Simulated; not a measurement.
# GeHO (doublet): the correlation ladder at distance Ge1–O2 = 3.543 Å, cc-pVDZ

Aim: climb from Hartree-Fock through coupled cluster and multireference methods for GeHO (doublet) at one geometry and basis, and see what each rung misses.

Method: cc-pVDZ, core rule «outside noble gas», up to 15 orbitals frozen; program: unnamed code, Gaussian basis.

The runs, in order: UHF; CCSD(T) on ROHF; CCSD(T) on UHF; BCCD(T) on ROHF; CISD; CCSDT(Q) on ROHF; CASSCF and MRCISD+Q, 3 electrons in 3 orbitals; CASSCF and NEVPT2, 3 electrons in 3 orbitals; CASSCF and MRCISD+Q, 11 electrons in 9 orbitals; CASSCF and MRCISD+Q(relaxed), 11 electrons in 9 orbitals; CASSCF and NEVPT2, 11 electrons in 9 orbitals.

36 further runs of the same task are left out: 13 for a known fault of the program, 19 that didn't finish, 4 set aside as unsound or not needed.

### 1 The system

The geometry derives from a PBE0/def2-TZVP stationary point (not a proven minimum). One bond is set to the value named and the two fragments are kept rigid. No spin-orbit coupling is included. The filled d shell of Ge may be among the frozen orbitals whatever the setting's name suggests; the logs give the count.

3 atoms, charge 0, spin multiplicity 2.

Atoms are counted from 1 here; the program's logs count them from 0.

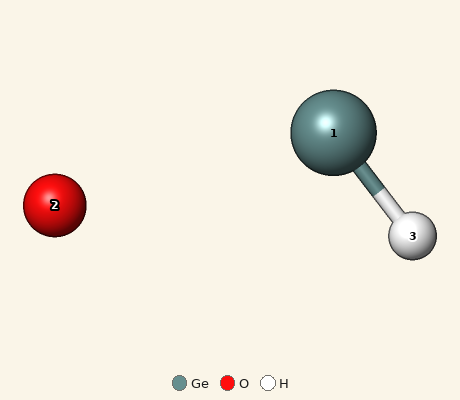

The structure; germanium teal, oxygen red, hydrogen white; atoms are numbered from 1 in the order of the file.

In the tables R marks a restricted open-shell determinant and U an unrestricted one; 'pair' is the active space of 3 electrons in 3 orbitals; 'valence' is the active space of 11 electrons in 9 orbitals; energies count from the table's Hartree-Fock row.

### 2 UHF

The input, in.yaml:

```yaml
crystal:
  periodic: [false, false, false]
  atoms:
    - {symbol: Ge, position_ang: [0.000000, -0.068685, 0.621772]}
    - {symbol: O, position_ang: [0.000000, 0.226948, -2.908872]}
    - {symbol: H, position_ang: [0.000000, 1.347545, 1.363857]}
basis:
  gaussian: {orbitals: cc-pVDZ}
magnetization: {spin_polarized: true, initial_magnetization: 1}
hamiltonian: {xc: hf}
output: {orbitals: {seedname: orbitals}}
```

Run with:

```console
dft run in.yaml --threads 1 --pin off --events-out ev --progress --plain --max-ram 2393MiB
```

Output (excerpt; [...] marks lines left out):

```text
Functional definition: HF
  name "HF"
  cite "Fock, Z. Phys. 61, 126 (1930) doi:10.1007/BF01340294"
  parent pbe
[...]
503 factors; integrals over basis functions are off by at most 9.6e-4 eV
[...]
mean field -58522.35204397 eV, -2150.6567697409 hartree, gradient 2.6e-6 eV, S^2 1.765871; 8 other end points of the search recorded, 0 dependent functions left out
reference -58522.35204397 eV, -2150.6567697409 hartree; 21, 20 occupied and 25, 26 virtual orbitals, 503 factors
Total energy: -58522.35204397 eV, -2150.6567697409 hartree
```

Run time: 7 s. Hardware: 1 thread of Arm Neoverse V2, shared host.

From the report: ⟨S²⟩ of the determinant 1.766 (pure doublet: 0.75). The determinant is far from a pure spin state, so its energy mixes those of several spin states (harmless only where they are near-degenerate, as at dissociation).

### 3 CCSD(T) on ROHF

Changes to in.yaml since step 2:

```diff
@@ -8,4 +8,4 @@
   gaussian: {orbitals: cc-pVDZ}
-magnetization: {spin_polarized: true, initial_magnetization: 1}
-hamiltonian: {xc: hf}
-output: {orbitals: {seedname: orbitals}}
+magnetization: {spin_polarized: false, initial_magnetization: 1}
+correlation: {method: ccsd_t, electrons: outside_noble_gas}
+output: {forces: true}
```

Launched as before.

Output (excerpt; [...] marks lines left out):

```text
Functional definition: HF
  name "HF"
  cite "Fock, Z. Phys. 61, 126 (1930) doi:10.1007/BF01340294"
  parent pbe
[...]
503 factors; integrals over basis functions are off by at most 9.6e-4 eV
[...]
mean field -58518.85409353 eV, -2150.5282224333 hartree, gradient 1.2e-7 eV, S^2 0.750000; 25 other end points of the search recorded, 0 dependent functions left out
[...]
determinant -58518.85409353 eV, -2150.5282224333 hartree, with singles and doubles -58525.28742697 eV, -2150.7646430767 hartree
determinant -58518.79659232 eV, -2150.5261093028 hartree, with singles and doubles -58525.20467622 eV, -2150.7616020425 hartree
determinant -58518.79450001 eV, -2150.5260324119 hartree, with singles and doubles -58525.27072811 eV, -2150.7640294047 hartree
determinant -58518.70057259 eV, -2150.5225806427 hartree, with singles and doubles -58525.10974177 eV, -2150.7581132661 hartree
[...]
reference -58518.69225005 eV, -2150.5222747952 hartree; 6, 5 occupied and 25, 26 virtual orbitals, 503 factors
second order -6.75395898 eV of doubles, -0.08134167 eV of singles
cycle   1  -8.97209609 eV  change   -1.6e-6 eV  update   7.1e-6
[...]
cycle  75  -8.97209282 eV  change   3.2e-10 eV  update   2.2e-9
perturbative correction -0.18570999 eV, -0.0068247163 hartree
WARN: the results are in doubt because among natural orbitals the method converges to other amplitudes
[...]
Total energy: -58527.85005287 eV, -2150.8588178413 hartree
Atom 0 at     0.000000    -0.068685     0.621772 Å, force     0.000000    -0.149573    -0.236445 eV/Å
Atom 1 at     0.000000     0.226948    -2.908872 Å, force    -0.000000     0.003314     0.212406 eV/Å
Atom 2 at     0.000000     1.347545     1.363857 Å, force    -0.000000     0.146259     0.024039 eV/Å
Dipole moment:    -0.000000    -0.012299     0.022023 e Å
In doubt: among natural orbitals the method converges to other amplitudes
```

It took 32 s on 1 thread of Arm Neoverse V2, shared host.

From the report: correlation -9.1578 eV; T1 0.276; largest double amplitude 0.14. Mind the lines of doubt at the end of the log.

### 4 CCSD(T) on UHF

Changes to in.yaml since step 3:

```diff
@@ -8,3 +8,3 @@
   gaussian: {orbitals: cc-pVDZ}
-magnetization: {spin_polarized: false, initial_magnetization: 1}
+magnetization: {spin_polarized: true, initial_magnetization: 1}
 correlation: {method: ccsd_t, electrons: outside_noble_gas}
```

Launched as before.

Output (excerpt; [...] marks lines left out):

```text
Functional definition: HF
  name "HF"
  cite "Fock, Z. Phys. 61, 126 (1930) doi:10.1007/BF01340294"
  parent pbe
[...]
503 factors; integrals over basis functions are off by at most 9.6e-4 eV
[...]
mean field -58522.35204397 eV, -2150.6567697409 hartree, gradient 2.6e-6 eV, S^2 1.765871; 47 other end points of the search recorded, 0 dependent functions left out
determinant -58522.35204397 eV, -2150.6567697409 hartree, with singles and doubles -58527.80213170 eV, -2150.8570567707 hartree
determinant -58522.31682341 eV, -2150.6554754094 hartree, with singles and doubles -58527.78591056 eV, -2150.8564606550 hartree
determinant -58522.30882425 eV, -2150.6551814456 hartree, with singles and doubles -58527.77842982 eV, -2150.8561857426 hartree
determinant -58522.28166071 eV, -2150.6541832039 hartree, with singles and doubles -58527.72890882 eV, -2150.8543658796 hartree
[...]
15 core orbitals not correlated: weight in the atoms' cores, before any rotation towards them, 1.000 or more for the frozen orbitals, at most 0.000 for the correlated occupied ones
reference -58522.35204397 eV, -2150.6567697409 hartree; 6, 5 occupied and 25, 26 virtual orbitals, 503 factors
second order -4.44891446 eV of doubles, -0.00000000 eV of singles
cycle   1  -5.45069001 eV  change   -4.6e-7 eV  update   4.2e-6
[...]
cycle  28  -5.45068894 eV  change  -6.2e-10 eV  update   2.0e-8
perturbative correction -0.06237233 eV, -0.0022921409 hartree
[...]
the multipliers restart with 30 DIIS vectors
Total energy: -58527.86510524 eV, -2150.8593710056 hartree
Atom 0 at     0.000000    -0.068685     0.621772 Å, force     0.000000    -0.179731    -0.113591 eV/Å
Atom 1 at     0.000000     0.226948    -2.908872 Å, force    -0.000000     0.018659     0.095678 eV/Å
Atom 2 at     0.000000     1.347545     1.363857 Å, force    -0.000000     0.161072     0.017913 eV/Å
Dipole moment:     0.000000    -0.003491    -0.060680 e Å
```

It took 49 s on 1 thread of Arm Neoverse V2, shared host.

From the report: ⟨S²⟩ of the determinant 1.766 (pure doublet: 0.75); correlation -5.5131 eV; T1 0.011; largest double amplitude 0.08. The determinant is far from a pure spin state, so its energy mixes those of several spin states (harmless only where they are near-degenerate, as at dissociation).

### 5 BCCD(T) on ROHF

Changes to in.yaml since step 4:

```diff
@@ -8,4 +8,3 @@
   gaussian: {orbitals: cc-pVDZ}
-magnetization: {spin_polarized: true, initial_magnetization: 1}
-correlation: {method: ccsd_t, electrons: outside_noble_gas}
-output: {forces: true}
+magnetization: {spin_polarized: false, initial_magnetization: 1}
+correlation: {method: bccd_t, electrons: outside_noble_gas}
```

Same command.

Output (excerpt; [...] marks lines left out):

```text
Functional definition: HF
  name "HF"
  cite "Fock, Z. Phys. 61, 126 (1930) doi:10.1007/BF01340294"
  parent pbe
[...]
503 factors; integrals over basis functions are off by at most 9.6e-4 eV
[...]
mean field -58518.85409353 eV, -2150.5282224333 hartree, gradient 1.2e-7 eV, S^2 0.750000; 25 other end points of the search recorded, 0 dependent functions left out
[...]
determinant -58518.85409353 eV, -2150.5282224333 hartree, with singles and doubles -58525.28742697 eV, -2150.7646430767 hartree
determinant -58518.79659232 eV, -2150.5261093028 hartree, with singles and doubles -58525.20467622 eV, -2150.7616020425 hartree
determinant -58518.79450001 eV, -2150.5260324119 hartree, with singles and doubles -58525.27072811 eV, -2150.7640294047 hartree
determinant -58518.70057259 eV, -2150.5225806427 hartree, with singles and doubles -58525.10974177 eV, -2150.7581132661 hartree
[...]
determinant -58517.99692515 eV, -2150.4967220765 hartree, with singles and doubles -58525.22178996 eV, -2150.7622309610 hartree
determinant -58518.69225005 eV, -2150.5222747952 hartree, with singles and doubles -58527.66434453 eV, -2150.8519931858 hartree
[...]
unrestricted determinant -58522.35204397 eV, -2150.6567697409 hartree, S^2 1.7659
15 core orbitals not correlated: weight in the atoms' cores, before any rotation towards them, 1.000 or more for the frozen orbitals, at most 0.000 for the correlated occupied ones
reference -58518.69225005 eV, -2150.5222747952 hartree; 6, 5 occupied and 25, 26 virtual orbitals, 503 factors
second order -6.75395898 eV of doubles, -0.08134167 eV of singles
cycle   1  -9.29509104 eV  change   -3.2e-1 eV  update   1.7e-1
[...]
cycle  30  -9.08449663 eV  change    6.2e-7 eV  update   4.4e-6
perturbative correction -0.06873929 eV, -0.0025261223 hartree
WARN: these amplitudes may be one of several solutions (largest doubles amplitude 0.07, level shift 3.86 eV)
Total energy: -58527.84548597 eV, -2150.8586500110 hartree
```

It took 28 s on 1 thread of Arm Neoverse V2, shared host.

From the report: correlation -9.1532 eV; largest double amplitude 0.07. The report flags that the cluster equations may have other roots.

### 6 CISD

Changes to in.yaml since step 5:

```diff
@@ -9,2 +9,2 @@
 magnetization: {spin_polarized: false, initial_magnetization: 1}
-correlation: {method: bccd_t, electrons: outside_noble_gas}
+correlation: {active_space: {ras: {orbitals: [5, 1, 25], electrons: 11, max_holes: 2, max_particles: 2}, fixed_orbitals: true}}
```

Launched as before.

Output (excerpt; [...] marks lines left out):

```text
Functional definition: HF
  name "HF"
  cite "Fock, Z. Phys. 61, 126 (1930) doi:10.1007/BF01340294"
  parent pbe
[...]
503 factors; integrals over basis functions are off by at most 9.6e-4 eV
[...]
mean field -58518.85409353 eV, -2150.5282224333 hartree, gradient 1.2e-7 eV, S^2 0.750000; 21 other end points of the search recorded, 0 dependent functions left out
reference -58518.85409353 eV, -2150.5282224333 hartree; 21, 20 occupied and 25, 26 virtual orbitals, 503 factors
state -58524.75022406 eV, -2150.7449012337 hartree
Total energy: -58524.75022406 eV, -2150.7449012337 hartree
```

It took 8 s on 1 thread of Arm Neoverse V2, shared host.

From the report: 21,528 determinants.

### 7 CCSDT(Q) on ROHF

Changes to in.yaml since step 6:

```diff
@@ -9,2 +9,2 @@
 magnetization: {spin_polarized: false, initial_magnetization: 1}
-correlation: {active_space: {ras: {orbitals: [5, 1, 25], electrons: 11, max_holes: 2, max_particles: 2}, fixed_orbitals: true}}
+correlation: {method: ccsdt_q, electrons: outside_noble_gas}
```

The command is unchanged.

Output (excerpt; [...] marks lines left out):

```text
Functional definition: HF
  name "HF"
  cite "Fock, Z. Phys. 61, 126 (1930) doi:10.1007/BF01340294"
  parent pbe
[...]
810 factors; integrals over basis functions are off by at most 1.3e-7 eV
[...]
mean field -58518.85413434 eV, -2150.5282239330 hartree, gradient 1.2e-6 eV, S^2 0.750000; 26 other end points of the search recorded, 0 dependent functions left out
[...]
determinant -58518.85413434 eV, -2150.5282239330 hartree, with singles and doubles -58525.28748008 eV, -2150.7646450281 hartree
determinant -58518.79664861 eV, -2150.5261113716 hartree, with singles and doubles -58525.20474081 eV, -2150.7616044162 hartree
determinant -58518.79455143 eV, -2150.5260343014 hartree, with singles and doubles -58525.27078665 eV, -2150.7640315560 hartree
determinant -58518.70062991 eV, -2150.5225827494 hartree, with singles and doubles -58525.10981053 eV, -2150.7581157926 hartree
[...]
determinant -58517.76849066 eV, -2150.4883272635 hartree, with singles and doubles -58525.45062649 eV, -2150.7706405481 hartree
determinant -58518.69228639 eV, -2150.5222761306 hartree, with singles and doubles -58527.66439306 eV, -2150.8519949692 hartree
unrestricted determinant -58522.35208647 eV, -2150.6567713026 hartree, S^2 1.7659
15 core orbitals not correlated: weight in the atoms' cores, before any rotation towards them, 1.000 or more for the frozen orbitals, at most 0.000 for the correlated occupied ones
reference -58518.69228639 eV, -2150.5222761306 hartree; 6, 5 occupied and 25, 26 virtual orbitals, 810 factors
second order -6.75399157 eV of doubles, -0.08134158 eV of singles
cycle   1  -8.97210459 eV  change    2.1e-6 eV  update   4.3e-2
[...]
cycle  98  -9.17498992 eV  change    3.6e-7 eV  update   7.4e-7
perturbative correction -0.11632309 eV, -0.0042747945 hartree
WARN: these amplitudes may be one of several solutions (largest doubles amplitude 0.71, level shift 3.86 eV)
Total energy: -58527.98359940 eV, -2150.8637255859 hartree
```

Run time: 82 s. Hardware: 1 thread of Arm Neoverse V2, shared host; peak memory 0.38 GiB.

From the report: correlation -9.2913 eV; T1 0.167; largest double amplitude 0.71. The report flags that the cluster equations may have other roots.

### 8 CASSCF and MRCISD+Q, 3 electrons in 3 orbitals

Changes to in.yaml since step 7:

```diff
@@ -9,2 +9,2 @@
 magnetization: {spin_polarized: false, initial_magnetization: 1}
-correlation: {method: ccsdt_q, electrons: outside_noble_gas}
+correlation: {method: fic_mrcisd_q, electrons: outside_noble_gas, active_space: {window: {electrons: 3, orbitals: 3}}}
```

The command is unchanged.

Output (excerpt; [...] marks lines left out):

```text
Functional definition: HF
  name "HF"
  cite "Fock, Z. Phys. 61, 126 (1930) doi:10.1007/BF01340294"
  parent pbe
[...]
503 factors; integrals over basis functions are off by at most 9.6e-4 eV
[...]
mean field -58518.85409353 eV, -2150.5282224333 hartree, gradient 8.6e-6 eV, S^2 0.750000; 21 other end points of the search recorded, 0 dependent functions left out
reference -58518.85409353 eV, -2150.5282224333 hartree; 21, 20 occupied and 25, 26 virtual orbitals, 503 factors
state -58522.13613867 eV, -2150.6488353676 hartree
contracted CI cycle   1: correlation 0.00000000 eV, 0.0000000000 hartree, residual 2.21e1 eV
contracted CI cycle   2: correlation -5.22938227 eV, -0.1921762537 hartree, residual 2.10e0 eV
contracted CI cycle   3: correlation -5.30501509 eV, -0.1949557085 hartree, residual 5.60e-1 eV
[...]
contracted CI cycle  10: correlation -5.59045794 eV, -0.2054455398 hartree, residual 2.29e-2 eV
contracted CI cycle  11: correlation -5.59047115 eV, -0.2054460253 hartree, residual 1.37e-2 eV
contracted CI cycle  12: correlation -5.59047766 eV, -0.2054462647 hartree, residual 1.20e-2 eV
contracted CI cycle  13: correlation -5.59048295 eV, -0.2054464589 hartree, residual 9.71e-3 eV
contracted CI cycle  14: correlation -5.59048555 eV, -0.2054465548 hartree, residual 5.71e-3 eV
contracted CI cycle  15: correlation -5.59048625 eV, -0.2054465804 hartree, residual 2.55e-3 eV
contracted CI cycle  16: correlation -5.59048644 eV, -0.2054465872 hartree, residual 1.70e-3 eV
contracted CI cycle  17: correlation -5.59048654 eV, -0.2054465909 hartree, residual 1.02e-3 eV
state -58519.26415611 eV, -2150.5432919552 hartree; corrected -58525.53322108 eV, -2150.7736758434 hartree
state -58522.13613867 eV, -2150.6488353676 hartree; corrected -58527.90305109 eV, -2150.8607654899 hartree
[...]
Total energy: -58527.90305109 eV, -2150.8607654899 hartree
```

Run time: 15 s. Hardware: 1 thread of Arm Neoverse V2, shared host.

From the report: 9 determinants; active occupations 1.21, 1.00, 0.79.

### 9 CASSCF and NEVPT2, 3 electrons in 3 orbitals

Changes to in.yaml since step 8:

```diff
@@ -9,2 +9,2 @@
 magnetization: {spin_polarized: false, initial_magnetization: 1}
-correlation: {method: fic_mrcisd_q, electrons: outside_noble_gas, active_space: {window: {electrons: 3, orbitals: 3}}}
+correlation: {method: sc_nevpt2, electrons: outside_noble_gas, active_space: {window: {electrons: 3, orbitals: 3}}}
```

Launched as before.

Output (excerpt; [...] marks lines left out):

```text
Functional definition: HF
  name "HF"
  cite "Fock, Z. Phys. 61, 126 (1930) doi:10.1007/BF01340294"
  parent pbe
[...]
503 factors; integrals over basis functions are off by at most 9.6e-4 eV
[...]
mean field -58518.85409353 eV, -2150.5282224333 hartree, gradient 8.6e-6 eV, S^2 0.750000; 21 other end points of the search recorded, 0 dependent functions left out
reference -58518.85409353 eV, -2150.5282224333 hartree; 21, 20 occupied and 25, 26 virtual orbitals, 503 factors
state -58522.13613867 eV, -2150.6488353676 hartree
state -58522.13613867 eV, -2150.6488353676 hartree; corrected -58526.85937196 eV, -2150.8224109896 hartree
state -58519.28508086 eV, -2150.5440609255 hartree
state -58519.28508086 eV, -2150.5440609255 hartree; corrected -58523.97697668 eV, -2150.7164849165 hartree
state -58522.13613867 eV, -2150.6488353676 hartree; corrected -58526.85937196 eV, -2150.8224109896 hartree
state -58519.26415611 eV, -2150.5432919552 hartree
state -58519.26415611 eV, -2150.5432919552 hartree; corrected -58524.02393738 eV, -2150.7182106905 hartree
state -58522.13613867 eV, -2150.6488353676 hartree; corrected -58526.85937196 eV, -2150.8224109896 hartree
[...]
Total energy: -58526.85937196 eV, -2150.8224109896 hartree
```

It took 14 s on 1 thread of Arm Neoverse V2, shared host.

From the report: 9 determinants; active occupations 1.21, 1.00, 0.79.

### 10 CASSCF and MRCISD+Q, 11 electrons in 9 orbitals

Changes to in.yaml since step 9:

```diff
@@ -9,2 +9,2 @@
 magnetization: {spin_polarized: false, initial_magnetization: 1}
-correlation: {method: sc_nevpt2, electrons: outside_noble_gas, active_space: {window: {electrons: 3, orbitals: 3}}}
+correlation: {method: fic_mrcisd_q, electrons: outside_noble_gas, active_space: {window: {electrons: 11, orbitals: 9}, shells: [{species: Ge, l: s, shell: 4}, {species: Ge, l: p, shell: 4}, {species: H, l: s, shell: 1}, {species: O, l: s, shell: 2}, {species: O, l: p, shell: 2}]}}
```

Same command.

Output (excerpt; [...] marks lines left out):

```text
Functional definition: HF
  name "HF"
  cite "Fock, Z. Phys. 61, 126 (1930) doi:10.1007/BF01340294"
  parent pbe
[...]
810 factors; integrals over basis functions are off by at most 1.3e-7 eV
[...]
mean field -58518.85413434 eV, -2150.5282239330 hartree, gradient 1.2e-6 eV, S^2 0.750000; 21 other end points of the search recorded, 0 dependent functions left out
reference -58518.85413434 eV, -2150.5282239330 hartree; 21, 20 occupied and 25, 26 virtual orbitals, 810 factors
state -58523.01658270 eV, -2150.6811910887 hartree
contracted CI cycle   1: correlation 0.00000000 eV, 0.0000000000 hartree, residual 2.14e1 eV
contracted CI cycle   2: correlation -4.48551507 eV, -0.1648396386 hartree, residual 2.86e0 eV
contracted CI cycle   3: correlation -4.59210485 eV, -0.1687567405 hartree, residual 7.19e-1 eV
contracted CI cycle   4: correlation -4.59924167 eV, -0.1690190138 hartree, residual 2.10e-1 eV
contracted CI cycle   5: correlation -4.59982372 eV, -0.1690404037 hartree, residual 4.27e-2 eV
contracted CI cycle   6: correlation -4.59984893 eV, -0.1690413301 hartree, residual 1.16e-2 eV
contracted CI cycle   7: correlation -4.59985071 eV, -0.1690413957 hartree, residual 2.50e-3 eV
contracted CI cycle   8: correlation -4.59985080 eV, -0.1690413991 hartree, residual 7.06e-4 eV
state -58523.01658270 eV, -2150.6811910887 hartree; corrected -58527.90295469 eV, -2150.8607619474 hartree
Total energy: -58527.90295469 eV, -2150.8607619474 hartree
Checks for a lower state left out: starts, orbital_swaps
```

Wall time 12 s (1 thread of Arm Neoverse V2, shared host); peak memory 0.33 GiB.

From the report: 5,292 determinants; active occupations 2.00, 2.00, 1.98, 1.94, 1.22, 1.00, 0.78, 0.05, 0.03.

(Part 1 of 2 ends here.)
